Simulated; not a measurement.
# Formation energy and levels of the vacancy V_N in AlN (P6_3mc), part 2 of 2

Aim: at which Fermi levels does V_N in AlN (P6_3mc) change its charge? The model is a cell of 72 host atoms with 1 N taken out.

Place-levels on r2SCAN runs: charge-transition levels and formation energies with image-charge correction and potential alignment at the atomic sites; PAW set soft_1.

So far: Starting point; The runs of each charge state; place-levels, r2SCAN.

## (3) place-levels, r2SCAN (continued)

Levels between the charges placed, in eV above the valence top:

```csv
,gap (eV),(+3/+2),(+2/+1),(+1/0),(0/−1)
r2SCAN,5.73,-0.53,-0.17,3.69,4.49
```

Corrections by state:

```csv
charge,moment (μB),image terms and alignment (eV),band filling (eV),ε used,"over the lowest of its charge, as the program ranks them, band filling apart (eV)"
+3,0.0,1.807,-,"principal values (8.15, 8.15, 9.65)",0.000
+2,1.0,0.783,-,"principal values (8.15, 8.15, 9.65)",0.000
+1,0.0,0.151,-,"principal values (8.15, 8.15, 9.65)",0.000
0,1.0,0.000,-,-,0.000
−1,0.0,0.352,-,"principal values (8.15, 8.15, 9.65)",0.000
```

The charged structures listed were also run neutral, and place-levels reads from each pair, by the potential or the spins, how wide the charge is by which they differ; that can be the carrier of either run.

```csv
charge,rms radius (Å),spread where it is widest against the cell (Å),wide from (Å),reading
+3,2.1,1.33,1.36,narrow
+2,2.1,1.47,1.67,narrow
+1,1.9,1.38,1.36,wide
−1,2.1,1.29,1.36,narrow
```

The neutral runs of these pairs need not share the spin of the lowest neutral state, and very wide values only mean spread over the cell.

From the program's caveats on the states, each cut to its opening words:

- charge +3: it parts from the run that its charge is read beside by 3 carriers, of which the mean alone is read, by its potential at epsilon [4.49, 4.49, 4.72], taken for [...]
- charge +3: its alignment with the host at atomic sites is doubtful: the mean over the far sites moves by -0.1087 eV from their farther parts to their nearer, more than [...]
- charge +3: the far atoms show a dipole or second moment of the defect's charge, for which the correction takes or leaves out 0.101 eV: further moments aren't read, and [...]
- charge +2 (1 μB): it parts from the run that its charge is read beside by 2 carriers, of which the mean alone is read, by its potential at epsilon [4.49, 4.49, 4.72], taken for [...]
- charge +2 (1 μB): its alignment with the host at atomic sites is doubtful: the mean over the far sites moves by -0.0704 eV from their farther parts to their nearer, more than [...]
- charge +2 (1 μB), 0 (1 μB): flagged: stability check not made
- charge +1: it parts from the run at its places by a charge that spreads by about 1.4 Å along one vector (1.4 Å or more is wide), by its potential at epsilon [4.49, 4.49, [...]
- charge 0 (1 μB): its displacements don't fall off away from the defect: farther atoms stand 0.016 Å off the host's places
- charge −1: its displacements don't fall off away from the defect: farther atoms stand 0.033 Å off the host's places

The host's formation energy from the elements is -1.566 eV per atom at this strain; it sets how far the chemical potentials can move.

Limit set by the element alone; other compounds of these elements are not counted. Chemical potentials from the elements' reference states: Al 0.00 eV, N -3.13 eV. Formation energy by charge state (Al-rich; gap 5.73 eV):

```csv
charge,at valence top (eV),at conduction bottom (eV),correction included (eV)
+3,0.21,17.41,1.81
+2,-0.32,11.15,0.78
+1,-0.50,5.24,0.15
0,3.19,3.19,0.00
−1,7.69,1.95,0.35
```

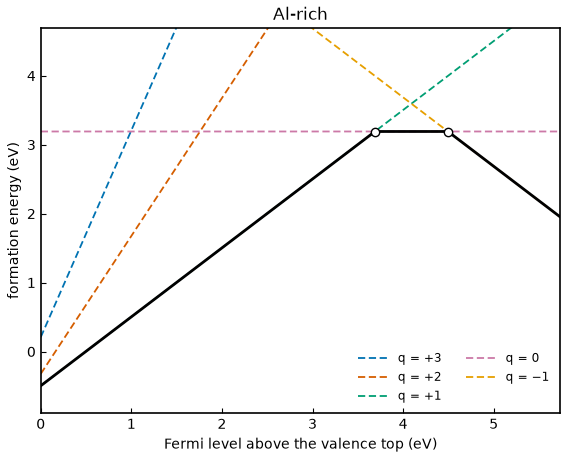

Formation energy against Fermi level; the thick line follows the lowest charge state and circles mark the transition levels.

Limit set by the element alone; other compounds of these elements are not counted. Chemical potentials from the elements' reference states: N 0.00 eV, Al -3.13 eV. Formation energy by charge state (N-rich; gap 5.73 eV):

```csv
charge,at valence top (eV),at conduction bottom (eV),correction included (eV)
+3,3.34,20.54,1.81
+2,2.81,14.28,0.78
+1,2.64,8.37,0.15
0,6.32,6.32,0.00
−1,10.82,5.08,0.35
```

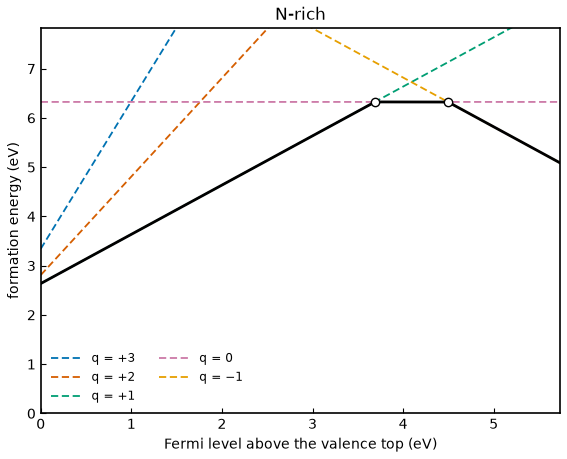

Formation energy against Fermi level; the thick line follows the lowest charge state and circles mark the transition levels.

## (4) The same at the relaxations' own k-points

The relaxations' own energies give the levels at their sampling, for comparison.

levels.relax_mesh.yaml reads:

```yaml
host:
  run: host.relax.run
states: [qm1.relax.run, q0_M1.relax.run, qp1.relax.run, qp2_M1.relax.run, qp3.relax.run]
chemical_potentials:
  "N":
    energy: -384.814403
    dataset: "<sha256 of the dataset>"
```

Started as:

```console
dft place-levels levels.relax_mesh.yaml -- --threads 4 --pin off --max-ram 7536MiB
```

Output:

```text
(+3/+2) 0.470 eV beneath the valence edge, in the valence band
(+2/+1) 0.088 eV beneath the valence edge, in the valence band
(+1/0) 3.584 eV above the valence edge, 2.159 eV under the conduction edge
(0/-1) 4.468 eV above the valence edge, 1.274 eV under the conduction edge
formation energy of charge +3: +3.365 eV with the Fermi level at the valence edge
formation energy of charge +2: +2.895 eV with the Fermi level at the valence edge
formation energy of charge +1: +2.808 eV with the Fermi level at the valence edge
formation energy of charge 0: +6.392 eV with the Fermi level at the valence edge
formation energy of charge -1: +10.860 eV with the Fermi level at the valence edge
  edges by r2scan, gap 5.743 eV; the host is sampled to repeats of 13.23 Å
[... the lines on each state left out ...]
```

Run time: 0.15 s. Hardware: 4 threads of Arm Neoverse V2, shared host.

Levels between neighbouring charges, in eV above the valence top:

```csv
,gap (eV),(+3/+2),(+2/+1),(+1/0),(0/−1)
"one point at (¼, ¼, ¼)",5.74,-0.47,-0.09,3.58,4.47
a 2×2×2 shifted mesh,5.73,-0.53,-0.17,3.69,4.49
```

Going from one point at (¼, ¼, ¼) to a 2×2×2 shifted mesh moves the levels that carry no band-filling term by up to 0.10 eV and formation energies against the elements by up to 0.17 eV.

## (5) Results

```json
{
  "gap of the host": "5.73 eV (r2SCAN)",
  "level (plus 3/plus 2)": "0.53 eV below the valence top",
  "level (plus 2/plus 1)": "0.17 eV below the valence top",
  "level (plus 1/0)": "3.69 eV above the valence top",
  "level (0/minus 1)": "4.49 eV above the valence top",
  "lowest of the charges placed, just above the valence top (0.02 eV)": "+1",
  "lowest of the charges placed, just below the conduction bottom (0.02 eV)": "−1",
  "lowest formation energy at mid-gap of the charges run, Al-rich": "2.37 eV",
  "lowest formation energy at mid-gap of the charges run, N-rich": "5.50 eV"
}
```

In words: Of the charges placed (−1, 0, +1, +2 and +3), the lowest changes at 3.69 eV (+1/0) and 4.49 eV (0/−1) above the valence top, in a gap of 5.73 eV. Charges below −1 were not placed, so these runs say nothing of levels that involve them. States placed: +3 at 0 μB; +2 at 1 μB; +1 at 0 μB; 0 at 1 μB; −1 at 0 μB. Other spin states or structures, where not listed, weren't placed. Corrections reach 1.8 eV, so the cell is small for these charges and their levels are rough. Going from one point at (¼, ¼, ¼) to a 2×2×2 shifted mesh moves the levels that carry no band-filling term by up to 0.10 eV and formation energies against the elements by up to 0.17 eV. The program doubts the alignment of potentials for at least one state, a sign that the cell is small. Limits: r2SCAN makes the gap too small and tends to spread out bound carriers; where a gas molecule sets a chemical potential or the host's formation energy, its binding is uncorrected; force components of up to 0.15 eV/Å remain in a run at the final settings.

[Logs are printed without paths, hosts, clocks, repeated set-up lines and the standing remarks that a program may print on its own settings, such as how far it seeks lower states.]

[Hosts, paths, dates, database ids (printed as entryN), source tags and the programs' standing remarks are cut or masked in the printed files.]

[Where a table of states has a column of steps, it counts the stored structures, which are thinned; the runs took as many ionic steps or more.]

[A defect's name tells the site on which it was built; relaxed atoms can leave that site.]

[For some hosts the program warned that the k-mesh of the response run may be too coarse for force constants and the static dielectric constant; such warnings are not shown here.]
